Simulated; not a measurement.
# PrBOs4: from a guess to a relaxed structure, part 2 of 4

Where does this trial cell of PrBOs4 go when cell and atoms are let free?

DFT PBE, scalar-relativistic, plane waves, PAW; 4f electrons in the core of a trivalent norm-conserving potential. The steps go on from the part before.

## Step 3: Rough relaxation on the coarse mesh

The input, input.yaml:

```yaml
crystal:
  lattice:
    - [0.0, 3.59693144, 3.59693144]
    - [3.59693144, 0.0, 3.59693144]
    - [3.59693144, 3.59693144, 0.0]
  atoms:
    - { symbol: Pr, position: [0.5, 0.5, 0.5] }
    - { symbol: B, position: [0.25, 0.25, 0.25] }
    - { symbol: Os, position: [0.87642066, 0.87642066, 0.37073803] }
    - { symbol: Os, position: [0.37073803, 0.87642066, 0.87642066] }
    - { symbol: Os, position: [0.87642066, 0.37073803, 0.87642066] }
    - { symbol: Os, position: [0.87642066, 0.87642066, 0.87642066] }
basis:
  ecutwfc: 660
kpoints:
  mp_grid: { grid: [4, 4, 4] }
hamiltonian:
  xc: pbe
  pseudopotentials:
    kind: paw
    paw: { Pr: "pseudopotentials/pbe/nc/lanthanide_3plus/Pr.nc.paw" }
scf:
  occupations: { method: gaussian, width: 0.1 }
  lower_state_search: "off"
output:
  forces: true
  stress: true
  eigenvalues: true
relax:
  adjacent_minimum: "off"
  f_tol: 0.04
  max_steps: 70
  cell: { stress_tol: 0.4 }
```

Run with:

```console
$ dft run input.yaml --threads 1 --pin off --max-ram 2560MiB --backend cpu --events-out ev --progress --plain --runs-dir out
```

What it wrote:

```text
Warning: RAYON_NUM_THREADS=1 ignored (pool sized by the plan → 1); use --threads N
Pr: read from a norm-conserving record beside PAW files; such a site has no one-centre terms, and under a hybrid no exact exchange with its core (scaled_semilocal), whatever hamiltonian.pseudopotentials.frozen_core_exchange says
Engine: dft, x86_64-unknown-linux-gnu
Pseudopotentials: kind: paw
Pseudopotential: Pr, nc, valence charge 11, recommended cutoff 653.07327 eV (normal), <dir>
Pseudopotential: B, paw, valence charge 3, recommended cutoff 420 eV (normal), B.paw
Pseudopotential: Os, paw, valence charge 16, recommended cutoff 420 eV (normal), Os.paw
Functional definition: PBE
  parameter kappa = 0.804
  parameter beta = 0.06672455060314922
  exchange = pbe_x(kappa = kappa, mu = beta*pi^2/3)
  correlation = pbe_c(beta = beta)
Crystal: 6 atoms, lattice volume = 93.074 Å³
Basis set: ecut = 660 eV, 3647 PW (Γ), exchange–correlation on 90×90×90 points (8 copies of the dense FFT grid, shifted against one another)
Bands: 47, of which v1, the nominal top of the filled ones, is band 39 counted from 1 (38 counted from 0)
Symmetry: 24 space group operations
Space group: F-43m (ITA 216), of the structure as read, at distance tolerance 4.5e-5 Å
k-points: 8 of 64 (time reversal used)
Non-local potential: Pr, projectors of the file, l = 0: 2, l = 1: 2, l = 2: 2, l = 3: 1
Non-local potential: B, projectors of the file, l = 0: 2, l = 1: 2, l = 2: 1
Non-local potential: Os, projectors of the file, l = 0: 3, l = 1: 2, l = 2: 2, l = 3: 1
PAW form: soft (Blöchl's): semilocal exchange-correlation on the pseudo side does not see the compensation charge
PAW one-centre angular grid: B, 110 points (default); XC on 64 Gauss nodes
PAW one-centre angular grid: Os, 590 points (default); XC on 64 Gauss nodes
Initial density: superposition of atomic densities (chi_scale 0.1, normalization cell, long waves kept (reshape's long-wave potential 0.00 eV rms))
Initial wavefunctions: pseudopotential atomic-orbital guess
Functional: x = pbe(κ = 0.804, μ = 0.2195149727645171), c = pbe(β = 0.06672455060314922)
SCF iter   1: F=—  HF=-46693.232220 eV  |F-HF|=—  |Δ(HF+E_count)|=         —  Δρ=8.75e-2  dr2=1.51e1  ethr=3.10e-3  ⟨swp⟩=5.0  Hψ=1238  notcnv=0
preconditioner: auto → Resta (q_TF=auto, 2.649 Å⁻¹)  ε∞=12.2  [insulator: Δε(μ)=0.158 eV  Ē_g=7.619 eV  σ=0.100 eV  W_gap=0.61  n_scr=26 (ndim 8)  ℏωp=25.5 eV  f_vac=0.000  D(μ)=8.30/eV (n_scr^D=112)  ε∞_Penn≈12.2]
SCF iter   2: F=—  HF=-46690.370694 eV  |F-HF|=—  |Δ(HF+E_count)|=    2.86e0  Δρ=3.53e-2  dr2=2.38e0  ethr=3.10e-3  ⟨swp⟩=2.1  Hψ=628  notcnv=0  defer=13
SCF iter   3: F=—  HF=-46689.819926 eV  |F-HF|=—  |Δ(HF+E_count)|=   5.51e-1  Δρ=5.87e-3  dr2=5.41e-2  ethr=3.05e-3  ⟨swp⟩=2.0  Hψ=560  notcnv=0  defer=13
SCF iter   4: F=—  HF=-46689.807480 eV  |F-HF|=—  |Δ(HF+E_count)|=   1.24e-2  Δρ=9.95e-4  dr2=7.57e-4  ethr=6.93e-5  ⟨swp⟩=2.1  Hψ=556  notcnv=0  defer=14
SCF iter   5: F=—  HF=-46689.807445 eV  |F-HF|=—  |Δ(HF+E_count)|=   3.45e-5  Δρ=2.81e-4  dr2=7.92e-5  ethr=9.71e-7  ⟨swp⟩=2.0  Hψ=523  notcnv=0  defer=14
SCF iter   6: F=—  HF=-46689.807546 eV  |F-HF|=—  |Δ(HF+E_count)|=   1.01e-4  Δρ=5.89e-5  dr2=3.67e-6  ethr=1.02e-7  ⟨swp⟩=2.0  Hψ=527  notcnv=0  defer=14
SCF iter   7: F=-46689.807546 eV  HF=-46689.807546 eV  |F-HF|=2.12e-8  |Δ(HF+E_count)|=   5.45e-7  Δρ=8.92e-6  dr2=6.59e-8  ethr=1.28e-10  ⟨swp⟩=10.9  Hψ=1844  notcnv=0
SCF 1 converged in 7 iterations: F = -46689.807546 eV  dr2 = 6.59e-8
relax step   1: F+E_penalty+E_count = -46689.80754584 eV  Δ(F+E_penalty+E_count) = +0.000e0 eV  max|allowed force component| = 2.173e-1 eV/Å  Δτ_max = 0.0000 Å  P = +28.000 GPa  Ω = 93.074 Å³  (7 SCF iters, dr2 threshold 1.00e-7 eV, accepted)
Crystal: 6 atoms, lattice volume = 107.363 Å³
Basis set: ecut = 660 eV, 4111 PW (Γ), exchange–correlation on 90×90×90 points (8 copies of the dense FFT grid, shifted against one another)
Initial density: handed on by an earlier stage of this run
Initial wavefunctions: those handed on with the density
iter 1 solved again at ethr=3.69e-4 eV; its pass at ethr=3.10e-3 eV (dr2=2.88e-1 eV) is discarded
SCF iter   1: F=—  HF=-46690.658022 eV  |F-HF|=—  |Δ(HF+E_count)|=         —  Δρ=9.90e-3  dr2=2.89e-1  ethr=3.69e-4  ⟨swp⟩=1.0  Hψ=1826  notcnv=0
preconditioner: auto → Kerker (q_TF=auto, 2.587 Å⁻¹)  [metal: Δε(μ)=0.067 eV  Ē_g=6.370 eV  σ=0.100 eV  W_gap=0.34  n_scr=26 (ndim 8)  ℏωp=23.8 eV  f_vac=0.000  D(μ)=13.12/eV (n_scr^D=168)]
SCF iter   2: F=—  HF=-46690.611835 eV  |F-HF|=—  |Δ(HF+E_count)|=   4.62e-2  Δρ=5.78e-3  dr2=1.09e-1  ethr=3.69e-4  ⟨swp⟩=1.5  Hψ=392  notcnv=0
SCF iter   3: F=—  HF=-46690.584185 eV  |F-HF|=—  |Δ(HF+E_count)|=   2.77e-2  Δρ=1.14e-3  dr2=1.68e-3  ethr=1.40e-4  ⟨swp⟩=2.0  Hψ=565  notcnv=0
SCF iter   4: F=—  HF=-46690.583816 eV  |F-HF|=—  |Δ(HF+E_count)|=   3.69e-4  Δρ=2.87e-4  dr2=1.01e-4  ethr=2.16e-6  ⟨swp⟩=2.1  Hψ=557  notcnv=0
SCF iter   5: F=—  HF=-46690.583978 eV  |F-HF|=—  |Δ(HF+E_count)|=   1.63e-4  Δρ=6.74e-5  dr2=4.23e-6  ethr=1.30e-7  ⟨swp⟩=2.0  Hψ=532  notcnv=0
SCF iter   6: F=-46690.583978 eV  HF=-46690.583978 eV  |F-HF|=5.70e-8  |Δ(HF+E_count)|=   1.43e-7  Δρ=1.42e-5  dr2=1.93e-7  ethr=7.69e-10  ⟨swp⟩=6.5  Hψ=1467  notcnv=0
the search or the solves at the SCF's close seem to have found levels that the self-consistency loop had missed (the run counts 1). By its estimate they hold under 1e-12 electrons; where the run keeps them, the occupations were computed again with them
SCF 2 converged in 6 iterations: F = -46690.583978 eV  dr2 = 1.93e-7
relax step   2: F+E_penalty+E_count = -46690.58397830 eV  Δ(F+E_penalty+E_count) = -7.764e-1 eV  max|allowed force component| = 4.375e-2 eV/Å  Δτ_max = 0.0008 Å  P = -6.051 GPa  Ω = 107.363 Å³  energy of the carried Pulay correction = -3.877e-4 eV  (6 SCF iters, dr2 threshold 6.00e-7 eV, accepted)
Crystal: 6 atoms, lattice volume = 104.508 Å³
Basis set: ecut = 660 eV, 4015 PW (Γ), exchange–correlation on 90×90×90 points (8 copies of the dense FFT grid, shifted against one another)
iter 1 solved again at ethr=1.54e-5 eV; its pass at ethr=3.10e-3 eV (dr2=1.20e-2 eV) is discarded
SCF iter   1: F=—  HF=-46690.653288 eV  |F-HF|=—  |Δ(HF+E_count)|=         —  Δρ=2.04e-3  dr2=1.21e-2  ethr=1.54e-5  ⟨swp⟩=1.0  Hψ=1569  notcnv=0
preconditioner: auto → Kerker (q_TF=auto, 2.598 Å⁻¹)  [metal: Δε(μ)=0.020 eV  Ē_g=6.578 eV  σ=0.100 eV  W_gap=0.11  n_scr=26 (ndim 8)  ℏωp=24.1 eV  f_vac=0.000  D(μ)=12.64/eV (n_scr^D=168)]
SCF iter   2: F=—  HF=-46690.651358 eV  |F-HF|=—  |Δ(HF+E_count)|=   1.93e-3  Δρ=1.18e-3  dr2=4.59e-3  ethr=1.54e-5  ⟨swp⟩=1.6  Hψ=393  notcnv=0
SCF iter   3: F=—  HF=-46690.650223 eV  |F-HF|=—  |Δ(HF+E_count)|=   1.13e-3  Δρ=2.18e-4  dr2=4.66e-5  ethr=5.89e-6  ⟨swp⟩=2.0  Hψ=517  notcnv=0
SCF iter   4: F=—  HF=-46690.650371 eV  |F-HF|=—  |Δ(HF+E_count)|=   1.48e-4  Δρ=5.06e-5  dr2=4.19e-6  ethr=5.97e-8  ⟨swp⟩=2.0  Hψ=551  notcnv=0
iter 5 did not close the SCF: its close was put off for the readings that it lacked (scf_convergence_deferred on its scf_iter line)
SCF iter   5: F=-46690.650370 eV  HF=-46690.650370 eV  |F-HF|=1.61e-8  |Δ(HF+E_count)|=   7.32e-7  Δρ=1.31e-5  dr2=1.42e-7  ethr=5.38e-9  ⟨swp⟩=2.1  Hψ=550  notcnv=0
SCF iter   6: F=-46690.650370 eV  HF=-46690.650370 eV  |F-HF|=6.91e-10  |Δ(HF+E_count)|=   8.38e-9  Δρ=2.40e-6  dr2=4.85e-9  ethr=1.82e-10  ⟨swp⟩=2.2  Hψ=1124  notcnv=0
SCF 3 converged in 6 iterations: F = -46690.650370 eV  dr2 = 4.85e-9
relax step   3: F+E_penalty+E_count = -46690.65037030 eV  Δ(F+E_penalty+E_count) = -6.639e-2 eV  max|allowed force component| = 4.361e-2 eV/Å  Δτ_max = 0.0011 Å  P = -1.235 GPa  Ω = 104.508 Å³  energy of the carried Pulay correction = -3.147e-4 eV  (6 SCF iters, dr2 threshold 6.00e-7 eV, accepted)
Crystal: 6 atoms, lattice volume = 103.789 Å³
iter 1 solved again at ethr=1.15e-6 eV; its pass at ethr=3.10e-3 eV (dr2=8.99e-4 eV) is discarded
SCF iter   1: F=—  HF=-46690.653306 eV  |F-HF|=—  |Δ(HF+E_count)|=         —  Δρ=5.50e-4  dr2=9.18e-4  ethr=1.15e-6  ⟨swp⟩=2.2  Hψ=1539  notcnv=0
preconditioner: auto → Kerker (q_TF=auto, 2.601 Å⁻¹)  [metal: Δε(μ)=0.029 eV  Ē_g=6.598 eV  σ=0.100 eV  W_gap=0.16  n_scr=26 (ndim 8)  ℏωp=24.2 eV  f_vac=0.000  D(μ)=12.60/eV (n_scr^D=168)]
SCF iter   2: F=—  HF=-46690.653167 eV  |F-HF|=—  |Δ(HF+E_count)|=   1.39e-4  Δρ=3.14e-4  dr2=3.27e-4  ethr=1.15e-6  ⟨swp⟩=1.5  Hψ=385  notcnv=0
SCF iter   3: F=—  HF=-46690.653236 eV  |F-HF|=—  |Δ(HF+E_count)|=   6.94e-5  Δρ=5.17e-5  dr2=5.37e-6  ethr=4.19e-7  ⟨swp⟩=2.0  Hψ=519  notcnv=0
iter 4 did not close the SCF: its close was put off for the readings that it lacked (scf_convergence_deferred on its scf_iter line)
SCF iter   4: F=-46690.653235 eV  HF=-46690.653235 eV  |F-HF|=5.07e-8  |Δ(HF+E_count)|=   1.49e-6  Δρ=1.43e-5  dr2=1.70e-7  ethr=6.88e-9  ⟨swp⟩=2.0  Hψ=522  notcnv=0
iter 5 did not close the SCF: its close was put off for the readings that it lacked (scf_convergence_deferred on its scf_iter line)
SCF iter   5: F=-46690.653235 eV  HF=-46690.653235 eV  |F-HF|=2.13e-9  |Δ(HF+E_count)|=   1.68e-8  Δρ=3.03e-6  dr2=8.34e-9  ethr=2.18e-10  ⟨swp⟩=2.0  Hψ=557  notcnv=0
SCF iter   6: F=-46690.653235 eV  HF=-46690.653235 eV  |F-HF|=2.69e-10  |Δ(HF+E_count)|=  1.67e-10  Δρ=6.90e-7  dr2=5.53e-10  ethr=1.07e-11  ⟨swp⟩=2.0  Hψ=947  notcnv=0
SCF 4 converged in 6 iterations: F = -46690.653235 eV  dr2 = 5.53e-10
relax step   4: F+E_penalty+E_count = -46690.65323482 eV  Δ(F+E_penalty+E_count) = -2.865e-3 eV  max|allowed force component| = 2.413e-2 eV/Å  Δτ_max = 0.0010 Å  P = +0.088 GPa  Ω = 103.789 Å³  energy of the carried Pulay correction = -2.960e-4 eV  (6 SCF iters, dr2 threshold 6.00e-7 eV, accepted)
Initial wavefunctions: pseudopotential atomic-orbital guess (no wavefunctions were taken with the density)
iter 1 solved again at ethr=1.33e-7 eV; its pass at ethr=3.10e-3 eV (dr2=1.04e-4 eV) is discarded
SCF iter   1: F=—  HF=-46690.653241 eV  |F-HF|=—  |Δ(HF+E_count)|=         —  Δρ=3.31e-4  dr2=1.69e-6  ethr=1.33e-7  ⟨swp⟩=3.0  Hψ=2157  notcnv=0
preconditioner: auto → Kerker (q_TF=auto, 2.601 Å⁻¹)  [metal: Δε(μ)=0.028 eV  Ē_g=6.594 eV  σ=0.100 eV  W_gap=0.15  n_scr=26 (ndim 8)  ℏωp=24.2 eV  f_vac=0.000  D(μ)=12.64/eV (n_scr^D=168)]
SCF iter   2: F=—  HF=-46690.653450 eV  |F-HF|=—  |Δ(HF+E_count)|=   2.09e-4  Δρ=1.68e-4  dr2=4.35e-7  ethr=2.17e-9  ⟨swp⟩=2.0  Hψ=555  notcnv=0
SCF iter   3: F=—  HF=-46690.653561 eV  |F-HF|=—  |Δ(HF+E_count)|=   1.11e-4  Δρ=1.12e-6  dr2=4.84e-10  ethr=4.92e-12  ⟨swp⟩=4.8  Hψ=1656  notcnv=0
iter 4 did not close the SCF: its close was put off for the readings that it lacked (scf_convergence_deferred on its scf_iter line)
SCF iter   4: F=-46690.653561 eV  HF=-46690.653561 eV  |F-HF|=1.02e-10  |Δ(HF+E_count)|=  2.11e-10  Δρ=4.32e-7  dr2=5.49e-11  ethr=1.00e-12  ⟨swp⟩=1.0  Hψ=376  notcnv=0
iter 5 did not close the SCF: its close was put off for the readings that it lacked (scf_convergence_deferred on its scf_iter line)
SCF iter   5: F=-46690.653561 eV  HF=-46690.653561 eV  |F-HF|=1.46e-11  |Δ(HF+E_count)|=  1.31e-10  Δρ=3.05e-8  dr2=1.15e-12  ethr=1.00e-12  ⟨swp⟩=1.0  Hψ=376  notcnv=0
iter 6 did not close the SCF: its close was put off for the readings that it lacked (scf_convergence_deferred on its scf_iter line)
SCF iter   6: F=-46690.653561 eV  HF=-46690.653561 eV  |F-HF|=1.46e-11  |Δ(HF+E_count)|=    0.00e0  Δρ=1.04e-8  dr2=1.29e-13  ethr=1.00e-12  ⟨swp⟩=1.0  Hψ=376  notcnv=0
iter 7 did not close the SCF: its close was put off for the readings that it lacked (scf_convergence_deferred on its scf_iter line)
SCF iter   7: F=-46690.653561 eV  HF=-46690.653561 eV  |F-HF|=7.28e-12  |Δ(HF+E_count)|=  1.46e-11  Δρ=2.45e-9  dr2=4.22e-15  ethr=1.00e-12  ⟨swp⟩=1.0  Hψ=376  notcnv=0
SCF iter   8: F=-46690.653561 eV  HF=-46690.653561 eV  |F-HF|=2.91e-11  |Δ(HF+E_count)|=  1.46e-11  Δρ=4.78e-10  dr2=3.27e-16  ethr=1.00e-12  ⟨swp⟩=1.0  Hψ=784  notcnv=0
SCF 5 converged in 8 iterations: F = -46690.653561 eV  dr2 = 3.27e-16
relax step   5: F+E_penalty+E_count = -46690.65356138 eV  Δ(F+E_penalty+E_count) = -3.266e-4 eV  max|allowed force component| = 2.414e-2 eV/Å  Δτ_max = 0.0000 Å  P = +0.091 GPa  Ω = 103.789 Å³  stress off target by 9.07e-2 GPa  SCF on the basis re-selected at this cell (its energy is not comparable with the rows above)  (8 SCF iters)
basis re-selected at this cell: Δ(F+E_penalty+E_count) = -3.266e-4 eV, ΔP = +0.003 GPa vs the last step (what re-selecting the basis moved, of the pressure what is left beyond the Pulay correction that the steps carried, after the strain that the cell walked since its last selection, with what the two solves' SCF thresholds leave and, on support functions, any second-order correction that the steps lacked; it is no measure of the basis error at this ecutwfc). This SCF's stress stands 9.07e-2 GPa from its target on what of the cell is left free (relax.cell.stress_tol is 4.00e-1 GPa) and its largest allowed force component is 2.41e-2 eV/Å (relax.f_tol is 4.00e-2 eV/Å): within both
SCF converged after 8 iterations
Free energy (F): -46690.653561 eV
Harris-Foulkes:  -46690.653561 eV  (|F-HF|=2.91e-11)
Internal energy: -46690.590362 eV  (E = F + TS)
E sigma→0 (E₀):  -46690.621962 eV
Entropy (-TS):   -0.063200 eV (-10.533 meV/atom)
Fermi energy:    17.757019 eV
--- Per-component energies (eV) ---
  E_band       = -689.558790
  E_kinetic    = 2517.861516
  E_local      = -5903.230379  (includes V_loc(G=0)·N_el)
  E_nonlocal   = 71.951202
  E_hartree    = 2402.484358
  E_xc         = -1326.188972
  E_vxc        = -1340.548809  (∫ρ·V_xc dr)
  E_paw        = -36125.556965  (= ΣΔE_a)
  E_vpaw       = -840.560701  (= ΣTr[D̂ρ^β])
  E_aug_tail   = -0.000333  (compensation charges beyond the density's cutoff)
  E_ewald      = -8327.910787
  E_smearing   = -0.063200  (= −TS)
  E_closure    = 0.000000  (closes the sum)
  Σ components = -46690.653561   (vs F -46690.653561, Δ=0.00e0)
--- Forces (eV/Å), atoms counted from 1 ---
  atom   1  Pr    -0.00000000     0.00000000     0.00000000
  atom   2  B      0.00000000    -0.00000000    -0.00000000
  atom   3  Os     0.02413671     0.02413671    -0.02413671
  atom   4  Os    -0.02413671     0.02413671     0.02413671
  atom   5  Os     0.02413671    -0.02413671     0.02413671
  atom   6  Os    -0.02413671    -0.02413671    -0.02413671
  max |Σ_I F_I| component: 3.82e-17 eV/Å
--- Stress (GPa, compression-positive) ---
        0.090709       0.000000       0.000000
        0.000000       0.090709       0.000000
        0.000000       0.000000       0.090709
  P = ⅓ Tr σ = 0.0907 GPa (0.907 kbar)
--- Band table (eV; the first three rows and the last of 8) ---
  k-point 0: bands = ["-68.3593", "-68.2642", "-68.2642", "-68.2642", "-28.7054", "-28.0313", "-28.0313", "-28.0313", "-27.7924", "-27.7924", "-27.4104", "-27.4104", "-27.4104", "-27.3928", "-27.3928", "-27.3928", "-17.1180", "0.6521", "0.6521", "0.6521", "8.4858", "10.5300", "12.0389", "12.0389", "12.0389", "13.6113", "13.6113", "13.6787", "13.6787", "13.6787", "16.1674", "17.3593", "17.3593", "17.3593", "17.6353", "17.6353", "17.9588", "17.9588", "17.9588", "18.0343", "18.0343", "18.0343", "19.4034", "19.4034", "19.7315", "21.3275", "21.3275"]
  k-point 1: bands = ["-68.3496", "-68.2740", "-68.2642", "-68.2642", "-28.6083", "-28.0128", "-27.9904", "-27.9904", "-27.7640", "-27.7640", "-27.5413", "-27.4729", "-27.4729", "-27.4042", "-27.4042", "-27.3928", "-17.1145", "0.6077", "0.6584", "0.6584", "9.1737", "10.8306", "12.2181", "12.3974", "12.3974", "13.2615", "13.7283", "13.7283", "14.1963", "14.1963", "15.9588", "16.3111", "16.3111", "16.5009", "16.8497", "16.8497", "17.7670", "17.8906", "17.9596", "17.9596", "18.3132", "18.3132", "19.3299", "19.3299", "19.4613", "21.3270", "21.5058"]
  k-point 2: bands = ["-68.3362", "-68.2875", "-68.2642", "-68.2642", "-28.4917", "-27.9546", "-27.9513", "-27.9513", "-27.7315", "-27.6612", "-27.6612", "-27.6188", "-27.6188", "-27.4047", "-27.4047", "-27.3928", "-17.1109", "0.5658", "0.6647", "0.6647", "10.1857", "10.7814", "12.7803", "12.7803", "13.0976", "13.2885", "14.1428", "14.1428", "14.5744", "15.0789", "15.1298", "15.1298", "15.3764", "15.3764", "15.8071", "15.8071", "17.3628", "17.7271", "17.7271", "17.8244", "18.2142", "18.2142", "19.2107", "19.2107", "19.5292", "21.1616", "21.1616"]
  k-point 7: bands = ["-68.3179", "-68.3059", "-68.2642", "-68.2642", "-28.2852", "-28.2085", "-27.8575", "-27.8383", "-27.7408", "-27.6885", "-27.6689", "-27.6437", "-27.4881", "-27.4808", "-27.4795", "-27.4792", "-17.1087", "0.6075", "0.6346", "0.6419", "11.0446", "11.6051", "11.8446", "13.4048", "13.4203", "13.6440", "13.8153", "14.2859", "14.5524", "14.5597", "14.6886", "14.9916", "15.5891", "15.6423", "15.6454", "16.3095", "16.5871", "16.7217", "16.7929", "17.1981", "18.2610", "18.6176", "18.7509", "19.3229", "19.6158", "20.1486", "21.4903"]
--- Relaxed structure (4 steps of the walk, 4 accepted, 1 SCFs on fresh bases) ---
  F+E_penalty+E_count = -46690.65356138 eV   max|allowed force component| = 2.414e-2 eV/Å   (the final SCF, on the basis selected at the relaxed cell)
  cell:  # Å, volume = 103.7894 Å³
    - [1.0190744065791185e-34, 3.7299900432224296, 3.7299900432224296]
    - [3.7299900432224296, -1.3534581962378922e-34, 3.7299900432224296]
    - [3.7299900432224296, 3.7299900432224296, -3.039707878374276e-33]
  atoms:
    - { symbol: Pr, position: [0.5000000000000001, 0.5000000000000001, 0.5000000000000001] }
    - { symbol: B, position: [0.25000000000000006, 0.25000000000000006, 0.25000000000000006] }
    - { symbol: Os, position: [0.8761911978943072, 0.8761911978943072, 0.37142640631707813] }
    - { symbol: Os, position: [0.37142640631707813, 0.8761911978943072, 0.8761911978943073] }
    - { symbol: Os, position: [0.8761911978943072, 0.37142640631707813, 0.8761911978943073] }
    - { symbol: Os, position: [0.8761911978943072, 0.8761911978943072, 0.8761911978943072] }
```

Run time: 28 s. Hardware: 1 thread of Intel Xeon at 2.70GHz, shared host; peak memory 0.43 GiB.

The steps of the relaxation:

```
step  energy from step 1 (eV/cell)  largest force component (eV/Å)  pressure (GPa)  volume (Å³)
   1                        0.0000                          0.2173           28.00        93.07
   2                       -0.7764                          0.0438           -6.05       107.36
   3                       -0.8428                          0.0436           -1.23       104.51
   4                       -0.8457                          0.0241            0.09       103.79
   5                       -0.8460                          0.0241            0.09       103.79
```

Step 1 is the start. Step 5 repeats the geometry before it on a plane-wave basis chosen anew for that cell, so its energy need not be comparable with the rows above.

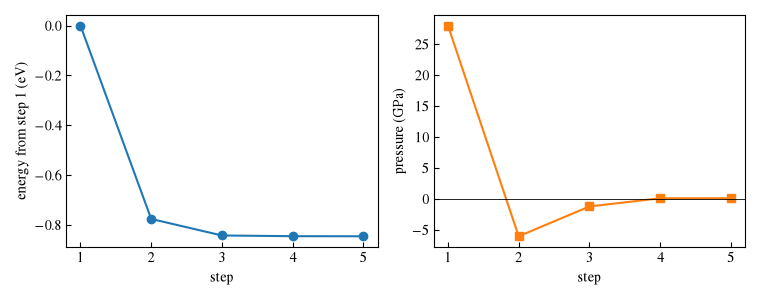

Energy and pressure along the relaxation.

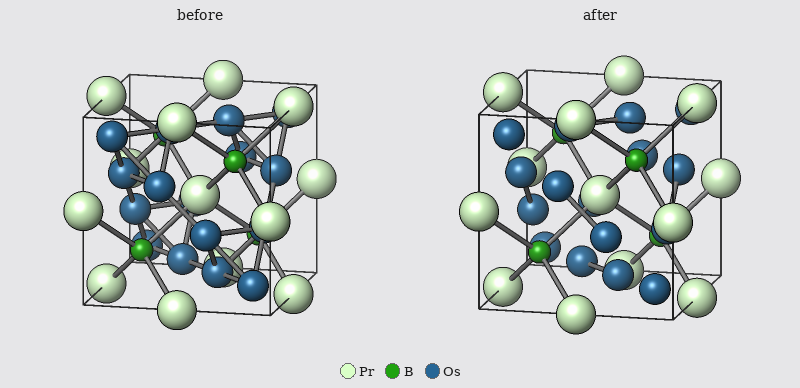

Before and after, at one scale.

Lengths and angles in the start's conventional setting:

|  | before | after | change |
| --- | --- | --- | --- |
| a (Å) | 7.194 | 7.460 | +3.7 % |
| b (Å) | 7.194 | 7.460 | +3.7 % |
| c (Å) | 7.194 | 7.460 | +3.7 % |
| volume (Å³/atom) | 15.51 | 17.30 | +11.5 % |
| shortest distance (Å) | 2.515 | 2.612 | +3.9 % |
| space group (0.01 Å) | F-43m | F-43m | same |

The run keeps the 24 symmetry operations of the start, so it could not have lowered the symmetry.

[end of part 2 of 4]
